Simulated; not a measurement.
**Molecular dynamics, with input and output: HfH3S3F (part 1 of 2)**

The run: molecular dynamics of HfH3S3F, SMILES [F][Hf]([SH])([SH])[SH]. Method and program: RKS BLYP/def2-SVP.

The geometry comes from this level: PBE0-D4/def2-TZVP. Figures and captions count atoms from 1; the log counts them from 0 in places.

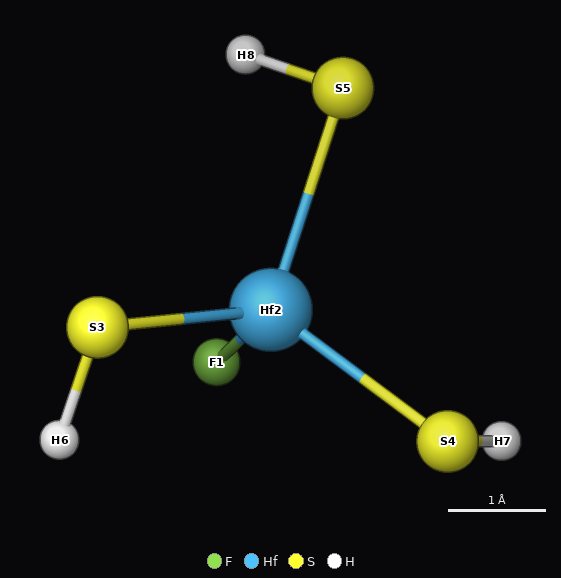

*The starting structure (ball-and-stick view, seen at a tilt; atoms are numbered from 1 in the order of the input). Sticks mark near contacts.*

**Input**
```yaml
crystal:
  periodic: [false, false, false]
  atoms:
    - {symbol: F, position_ang: [-1.686198, 0.560039, -0.825045]}
    - {symbol: Hf, position_ang: [-0.056204, 0.018748, -0.027461]}
    - {symbol: S, position_ang: [1.731690, 1.576131, -0.543239]}
    - {symbol: S, position_ang: [-0.258833, -0.099212, 2.387729]}
    - {symbol: S, position_ang: [0.622095, -2.172376, -0.819264]}
    - {symbol: H, position_ang: [0.897325, 2.623469, -0.378263]}
    - {symbol: H, position_ang: [-1.488246, -0.644517, 2.280563]}
    - {symbol: H, position_ang: [0.238381, -1.862283, -2.075009]}
basis:
  gaussian: {orbitals: def2-SVP}
hamiltonian: {xc: {name: BLYP}}
md: {timestep: 0.5 fs, n_steps: 30, ensemble: nvt_nose_hoover, temperature: 700, initial_velocities: maxwell_boltzmann, seed: 882}
```

Launched with:
```bash
dft run in.yaml --threads 4 --pin off --events-out ev --progress --plain --max-ram 10444MiB
```

**The program's output**
```
Functional definition: BLYP
  name "BLYP"
  cite "Becke, Phys. Rev. A 38, 3098 (1988) doi:10.1103/PhysRevA.38.3098"
  cite "Lee, Yang & Parr, Phys. Rev. B 37, 785 (1988) doi:10.1103/PhysRevB.37.785"
  parameter beta = 0.0042
  parameter a = 0.04918
  parameter b = 0.132
  parameter c = 0.2533
  parameter d = 0.349
  exchange = b88_x(beta = beta)
  correlation = lyp_c(a = a, b = b, c = c, d = d)
1251 factors; their error is unknown
mean field evaluation 1: about -36567.7555 eV, gradient 4.4e1 eV
mean field evaluation 2: about -36534.4285 eV, gradient 1.5e2 eV
mean field evaluation 4: about -36571.5194 eV, gradient 6.8e0 eV
mean field evaluation 8: about -36571.6170 eV, gradient 4.2e-2 eV
mean field evaluation 16: about -36571.5063 eV, gradient 5.3e-5 eV
mean field -36571.50632844 eV, -1343.9780685128 hartree, gradient 5.3e-5 eV, S^2 0.000000; 0 other end points of the search recorded, 0 dependent functions left out
the calculation of the forces begins
reference -36571.50676884 eV, -1343.9780846973 hartree; 36, 36 occupied and 79, 79 virtual orbitals, 1251 factors
md step     0: t =     0.00 fs  T =   700.0 K  F+E_penalty+E_count = -36571.50632844 eV  E_kin = 0.542892 eV  conserved = -36570.96343644 eV  (27 SCF iters)
these checks for a lower state are left out or cut short: starts, cluster_reference, orbital_swaps, neighbouring_geometries, increment
1251 factors; their error is unknown
mean field -36571.49498934 eV, -1343.9776518085 hartree, gradient 1.1e-5 eV, S^2 0.000000; 0 other end points of the search recorded, 0 dependent functions left out
the calculation of the forces begins
reference -36571.49542950 eV, -1343.9776679841 hartree; 36, 36 occupied and 79, 79 virtual orbitals, 1251 factors
md step     1: t =     0.50 fs  T =   685.5 K  F+E_penalty+E_count = -36571.49498934 eV  E_kin = 0.531657 eV  conserved = -36570.96333221 eV  (31 SCF iters)
[... from here on the SCF iterations and repeated set-up lines of each step are left out, up to the last step ...]
md step     2: t =     1.00 fs  T =   663.1 K  F+E_penalty+E_count = -36571.47743535 eV  E_kin = 0.514299 eV  conserved = -36570.96313690 eV  (31 SCF iters)
md step     3: t =     1.50 fs  T =   636.7 K  F+E_penalty+E_count = -36571.45673120 eV  E_kin = 0.493819 eV  conserved = -36570.96291442 eV  (32 SCF iters)
md step     4: t =     2.00 fs  T =   610.7 K  F+E_penalty+E_count = -36571.43633692 eV  E_kin = 0.473602 eV  conserved = -36570.96274158 eV  (33 SCF iters)
md step     5: t =     2.50 fs  T =   588.3 K  F+E_penalty+E_count = -36571.41894484 eV  E_kin = 0.456284 eV  conserved = -36570.96267421 eV  (32 SCF iters)
md step     6: t =     3.00 fs  T =   571.1 K  F+E_penalty+E_count = -36571.40563469 eV  E_kin = 0.442937 eV  conserved = -36570.96272194 eV  (31 SCF iters)
md step     7: t =     3.50 fs  T =   558.2 K  F+E_penalty+E_count = -36571.39571769 eV  E_kin = 0.432908 eV  conserved = -36570.96284745 eV  (31 SCF iters)
md step     8: t =     4.00 fs  T =   547.2 K  F+E_penalty+E_count = -36571.38728397 eV  E_kin = 0.424350 eV  conserved = -36570.96298967 eV  (33 SCF iters)
md step     9: t =     4.50 fs  T =   535.2 K  F+E_penalty+E_count = -36571.37811955 eV  E_kin = 0.415104 eV  conserved = -36570.96309385 eV  (32 SCF iters)
md step    10: t =     5.00 fs  T =   520.3 K  F+E_penalty+E_count = -36571.36654367 eV  E_kin = 0.403516 eV  conserved = -36570.96313255 eV  (32 SCF iters)
md step    11: t =     5.50 fs  T =   501.4 K  F+E_penalty+E_count = -36571.35185709 eV  E_kin = 0.388885 eV  conserved = -36570.96310708 eV  (32 SCF iters)
md step    12: t =     6.00 fs  T =   479.0 K  F+E_penalty+E_count = -36571.33435318 eV  E_kin = 0.371485 eV  conserved = -36570.96303788 eV  (32 SCF iters)
md step    13: t =     6.50 fs  T =   454.2 K  F+E_penalty+E_count = -36571.31503123 eV  E_kin = 0.352290 eV  conserved = -36570.96295061 eV  (32 SCF iters)
md step    14: t =     7.00 fs  T =   428.9 K  F+E_penalty+E_count = -36571.29521666 eV  E_kin = 0.332603 eV  conserved = -36570.96286537 eV  (32 SCF iters)
md step    15: t =     7.50 fs  T =   404.6 K  F+E_penalty+E_count = -36571.27625113 eV  E_kin = 0.313758 eV  conserved = -36570.96279183 eV  (32 SCF iters)
md step    16: t =     8.00 fs  T =   382.9 K  F+E_penalty+E_count = -36571.25933191 eV  E_kin = 0.296951 eV  conserved = -36570.96272992 eV  (33 SCF iters)
md step    17: t =     8.50 fs  T =   365.2 K  F+E_penalty+E_count = -36571.24549517 eV  E_kin = 0.283224 eV  conserved = -36570.96267462 eV  (51 SCF iters)
md step    18: t =     9.00 fs  T =   352.7 K  F+E_penalty+E_count = -36571.23567293 eV  E_kin = 0.273513 eV  conserved = -36570.96262278 eV  (32 SCF iters)
md step    19: t =     9.50 fs  T =   346.4 K  F+E_penalty+E_count = -36571.23072014 eV  E_kin = 0.268667 eV  conserved = -36570.96258015 eV  (32 SCF iters)
md step    20: t =    10.00 fs  T =   347.3 K  F+E_penalty+E_count = -36571.23131518 eV  E_kin = 0.269350 eV  conserved = -36570.96256270 eV  (32 SCF iters)
md step    21: t =    10.50 fs  T =   355.6 K  F+E_penalty+E_count = -36571.23770935 eV  E_kin = 0.275793 eV  conserved = -36570.96259273 eV  (32 SCF iters)
md step    22: t =    11.00 fs  T =   370.7 K  F+E_penalty+E_count = -36571.24940173 eV  E_kin = 0.287480 eV  conserved = -36570.96268584 eV  (32 SCF iters)
md step    23: t =    11.50 fs  T =   390.6 K  F+E_penalty+E_count = -36571.26492402 eV  E_kin = 0.302950 eV  conserved = -36570.96283752 eV  (31 SCF iters)
md step    24: t =    12.00 fs  T =   412.5 K  F+E_penalty+E_count = -36571.28193259 eV  E_kin = 0.319892 eV  conserved = -36570.96301645 eV  (32 SCF iters)
md step    25: t =    12.50 fs  T =   432.8 K  F+E_penalty+E_count = -36571.29770051 eV  E_kin = 0.335630 eV  conserved = -36570.96317078 eV  (32 SCF iters)
md step    26: t =    13.00 fs  T =   448.6 K  F+E_penalty+E_count = -36571.30990850 eV  E_kin = 0.347898 eV  conserved = -36570.96324665 eV  (32 SCF iters)
md step    27: t =    13.50 fs  T =   458.5 K  F+E_penalty+E_count = -36571.31745291 eV  E_kin = 0.355623 eV  conserved = -36570.96321237 eV  (32 SCF iters)
md step    28: t =    14.00 fs  T =   463.4 K  F+E_penalty+E_count = -36571.32091487 eV  E_kin = 0.359378 eV  conserved = -36570.96307495 eV  (33 SCF iters)
md step    29: t =    14.50 fs  T =   465.8 K  F+E_penalty+E_count = -36571.32243032 eV  E_kin = 0.361247 eV  conserved = -36570.96288415 eV  (32 SCF iters)
these checks for a lower state are left out or cut short: starts, cluster_reference, orbital_swaps, neighbouring_geometries, increment
1251 factors; their error is unknown
mean field -36571.32492298 eV, -1343.9714019853 hartree, gradient 1.1e-5 eV, S^2 0.000000; 0 other end points of the search recorded, 0 dependent functions left out
the calculation of the forces begins
reference -36571.32536528 eV, -1343.9714182393 hartree; 36, 36 occupied and 79, 79 virtual orbitals, 1251 factors
1251 factors; their error is unknown
mean field evaluation 256: about -36571.3249 eV, gradient 9.1e-5 eV
mean field -36571.32492298 eV, -1343.9714019853 hartree, gradient 9.1e-6 eV, S^2 0.000000; 1 other end points of the search recorded, 0 dependent functions left out
the calculation of the forces begins
reference -36571.32536528 eV, -1343.9714182393 hartree; 36, 36 occupied and 79, 79 virtual orbitals, 1251 factors
md step    30: t =    15.00 fs  T =   469.4 K  F+E_penalty+E_count = -36571.32492298 eV  E_kin = 0.364079 eV  conserved = -36570.96271480 eV  (50 SCF iters)
```

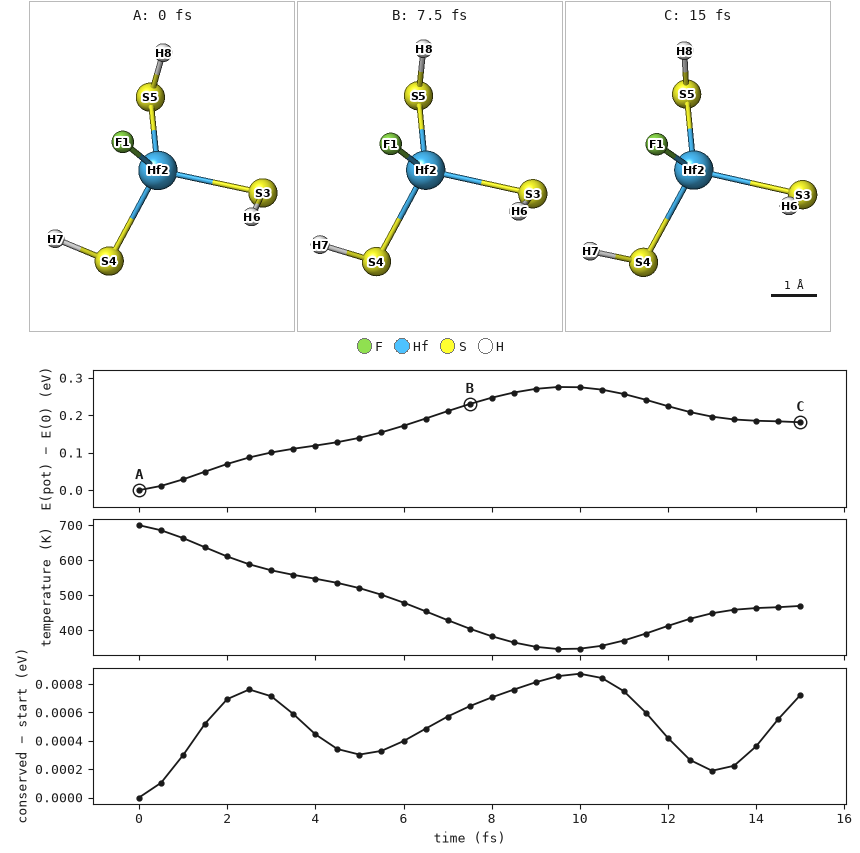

*Frames of the molecular dynamics (ball-and-stick, seen at an oblique angle) above the curves, on which the letters mark them.*

The trajectory kept here has 31 frames over 15 fs. The temperature starts at 700 K, ranges from 346 to 700 K and averages 404 K over the second half. The potential energy ends 0.181 eV above its first value. The conserved quantity stays within 0.00087 eV. After an unweighted best fit of the last frame on the first, the root-mean-square displacement is 0.16 Å.

```
Total energy: -36571.32536528 eV, -1343.9714182393 hartree
Atom 0 at    -1.683332     0.517744    -0.738559 Å, force    -2.411596     0.796576    -1.178255 eV/Å
Atom 1 at    -0.065506     0.023348    -0.036440 Å, force     2.968784    -1.003780     1.119272 eV/Å
Atom 2 at     1.804123     1.631946    -0.539035 Å, force    -0.836548    -0.002175    -0.000958 eV/Å
Atom 3 at    -0.290681    -0.092823     2.425746 Å, force     0.659753     0.177818    -0.015259 eV/Å
Atom 4 at     0.645825    -2.238177    -0.862874 Å, force     0.531441     0.199451     1.425779 eV/Å
Atom 5 at     0.826037     2.612942    -0.644663 Å, force     0.385113    -0.179851     0.053883 eV/Å
Atom 6 at    -1.611293    -0.338714     2.456952 Å, force    -0.577592    -0.150616    -0.073726 eV/Å
Atom 7 at    -0.019821    -2.060468    -1.980901 Å, force    -0.719355     0.162577    -1.330736 eV/Å
Dipole moment:    -0.421574     0.127972    -0.175445 e Å
```

**Trajectory as extended XYZ (Å, eV, eV/Å), 31 frames, from step=0 to step=30**
```
8
Properties=species:S:1:pos:R:3:forces:R:3 step=0 time_fs=0.0 energy=-36571.50633 temperature=700.0
F    -1.6862    0.5600   -0.8250   -0.7959   0.2643  -0.3896
Hf   -0.0562    0.0187   -0.0275    0.3234  -0.1074   0.1584
S     1.7317    1.5761   -0.5432    0.6769  -0.0705  -0.1630
S    -0.2588   -0.0992    2.3877    0.4173   0.1750   0.5340
S     0.6221   -2.1724   -0.8193    0.2850  -0.5624   0.3041
H     0.8973    2.6235   -0.3783   -0.2946   0.4231   0.0554
H    -1.4882   -0.6445    2.2806   -0.4740  -0.2099  -0.0073
H     0.2384   -1.8623   -2.0750   -0.1380   0.0879  -0.4921
8
Properties=species:S:1:pos:R:3:forces:R:3 step=1 time_fs=0.5 energy=-36571.49499 temperature=685.5
F    -1.6814    0.5571   -0.8199   -1.0021   0.3330  -0.4936
Hf   -0.0570    0.0191   -0.0280    0.5760  -0.1891   0.2687
S     1.7343    1.5776   -0.5431    0.4725   0.1204  -0.1235
S    -0.2599   -0.0990    2.3886    0.4860   0.2049   0.5248
S     0.6228   -2.1743   -0.8209    0.3736  -0.6047   0.6327
H     0.8859    2.6290   -0.3860   -0.1231   0.2127   0.0217
H    -1.4916   -0.6329    2.2871   -0.5419  -0.2363  -0.0132
H     0.2309   -1.8700   -2.0615   -0.2410   0.1591  -0.8176
8
Properties=species:S:1:pos:R:3:forces:R:3 step=2 time_fs=1.0 energy=-36571.47744 temperature=663.1
F    -1.6766    0.5541   -0.8147   -1.2126   0.4028  -0.5990
Hf   -0.0578    0.0194   -0.0285    0.8324  -0.2718   0.3801
S     1.7370    1.5791   -0.5429    0.2650   0.3104  -0.0878
S    -0.2609   -0.0988    2.3895    0.5183   0.2178   0.5123
S     0.6236   -2.1764   -0.8226    0.4560  -0.6365   0.9212
H     0.8741    2.6350   -0.3937    0.0516   0.0030  -0.0083
H    -1.4962   -0.6219    2.2936   -0.5729  -0.2457  -0.0162
H     0.2229   -1.8773   -2.0500   -0.3378   0.2200  -1.1023
8
Properties=species:S:1:pos:R:3:forces:R:3 step=3 time_fs=1.5 energy=-36571.45673 temperature=636.7
F    -1.6721    0.5513   -0.8097   -1.4263   0.4733  -0.7052
Hf   -0.0586    0.0197   -0.0290    1.0911  -0.3556   0.4918
S     1.7397    1.5806   -0.5428    0.0652   0.4866  -0.0573
S    -0.2619   -0.0986    2.3905    0.5111   0.2136   0.4966
S     0.6244   -2.1784   -0.8241    0.5210  -0.6509   1.1393
H     0.8625    2.6411   -0.4015    0.2188  -0.1928  -0.0329
H    -1.5023   -0.6115    2.3001   -0.5638  -0.2380  -0.0166
H     0.2141   -1.8841   -2.0411   -0.4170   0.2638  -1.3158
8
Properties=species:S:1:pos:R:3:forces:R:3 step=4 time_fs=2.0 energy=-36571.43634 temperature=610.7
F    -1.6677    0.5484   -0.8047   -1.6418   0.5442  -0.8113
Hf   -0.0594    0.0200   -0.0295    1.3506  -0.4401   0.6028
S     1.7424    1.5822   -0.5426   -0.1189   0.6398  -0.0328
S    -0.2628   -0.0984    2.3915    0.4648   0.1937   0.4784
S     0.6253   -2.1805   -0.8256    0.5575  -0.6425   1.2618
H     0.8514    2.6467   -0.4093    0.3706  -0.3654  -0.0516
H    -1.5096   -0.6016    2.3065   -0.5151  -0.2145  -0.0150
H     0.2042   -1.8902   -2.0354   -0.4677   0.2848  -1.4322
8
Properties=species:S:1:pos:R:3:forces:R:3 step=5 time_fs=2.5 energy=-36571.41894 temperature=588.3
F    -1.6635    0.5457   -0.7999   -1.8574   0.6149  -0.9167
Hf   -0.0601    0.0203   -0.0299    1.6095  -0.5250   0.7120
S     1.7451    1.5838   -0.5425   -0.2818   0.7644  -0.0143
S    -0.2638   -0.0982    2.3925    0.3834   0.1606   0.4585
S     0.6262   -2.1827   -0.8269    0.5572  -0.6083   1.2738
H     0.8412    2.6514   -0.4172    0.5012  -0.5088  -0.0642
H    -1.5182   -0.5922    2.3129   -0.4306  -0.1780  -0.0121
H     0.1933   -1.8957   -2.0331   -0.4814   0.2803  -1.4370
8
Properties=species:S:1:pos:R:3:forces:R:3 step=6 time_fs=3.0 energy=-36571.40564 temperature=571.1
F    -1.6596    0.5430   -0.7952   -2.0715   0.6849  -1.0205
Hf   -0.0609    0.0206   -0.0304    1.8659  -0.6100   0.8187
S     1.7477    1.5854   -0.5424   -0.4199   0.8571  -0.0015
S    -0.2646   -0.0979    2.3935    0.2736   0.1181   0.4378
S     0.6271   -2.1849   -0.8282    0.5164  -0.5493   1.1754
H     0.8322    2.6549   -0.4253    0.6073  -0.6199  -0.0712
H    -1.5279   -0.5833    2.3193   -0.3174  -0.1320  -0.0087
H     0.1812   -1.9005   -2.0342   -0.4545   0.2510  -1.3300
8
Properties=species:S:1:pos:R:3:forces:R:3 step=7 time_fs=3.5 energy=-36571.39572 temperature=558.2
F    -1.6559    0.5404   -0.7906   -2.2820   0.7537  -1.1216
Hf   -0.0616    0.0209   -0.0309    2.1180  -0.6944   0.9219
S     1.7504    1.5872   -0.5422   -0.5313   0.9167   0.0063
S    -0.2655   -0.0977    2.3946    0.1443   0.0701   0.4168
S     0.6280   -2.1872   -0.8294    0.4372  -0.4694   0.9812
H     0.8246    2.6569   -0.4336    0.6869  -0.6970  -0.0731
H    -1.5382   -0.5747    2.3257   -0.1842  -0.0808  -0.0055
H     0.1680   -1.9047   -2.0385   -0.3890   0.2011  -1.1260
8
Properties=species:S:1:pos:R:3:forces:R:3 step=8 time_fs=4.0 energy=-36571.38728 temperature=547.2
F    -1.6525    0.5380   -0.7861   -2.4870   0.8205  -1.2192
Hf   -0.0622    0.0212   -0.0313    2.3638  -0.7777   1.0209
S     1.7530    1.5890   -0.5421   -0.6148   0.9430   0.0099
S    -0.2663   -0.0974    2.3958    0.0050   0.0207   0.3963
S     0.6290   -2.1894   -0.8305    0.3264  -0.3751   0.7170
H     0.8187    2.6572   -0.4420    0.7388  -0.7400  -0.0708
H    -1.5491   -0.5663    2.3320   -0.0407  -0.0282  -0.0032
H     0.1538   -1.9084   -2.0455   -0.2916   0.1369  -0.8508
```

Time and hardware: a run of the calculation behind this (8 atoms in its input) took 48 s of wall time on 4 threads of Arm Neoverse V2. The host was shared, and the program was a development build.
